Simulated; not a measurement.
# Atoms in CaC₂

CaC₂, monoclinic, space group C2/m (No. 12), a = 7.161 Å, b = 3.839 Å, c = 7.452 Å and β = 106.9°. This is the relaxed structure, by PBE.

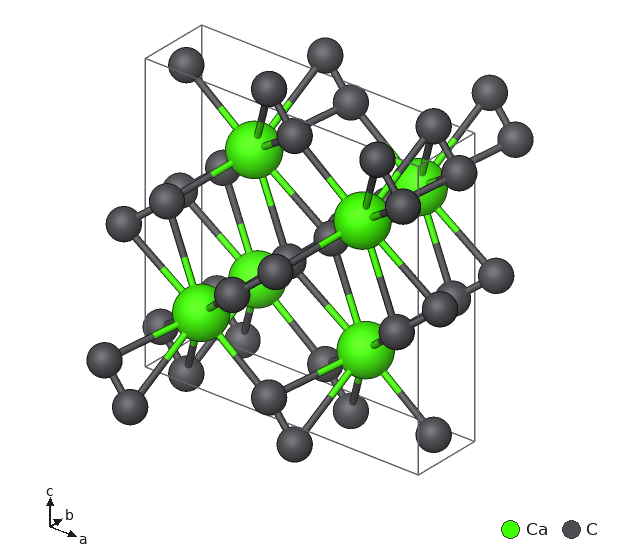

Thin lines mark the conventional cell. Atoms beyond the cell are drawn where they complete the neighbours of those inside.

Around each Ca lie nine C, 2.56–2.95 Å away. The bonds link all atoms into one three-dimensional net.

With 4 formula units in a cell of 196.1 Å³ the density is 2.17 g/cm³. Whether CaC₂ takes this structure at room conditions isn't tested here.

The run (cell relaxation, PBE, CaC2, 6 atoms, k-mesh 8×8×4, cutoff 420 eV) took 9.6 s on 8 threads of Arm Neoverse V2, shared host.
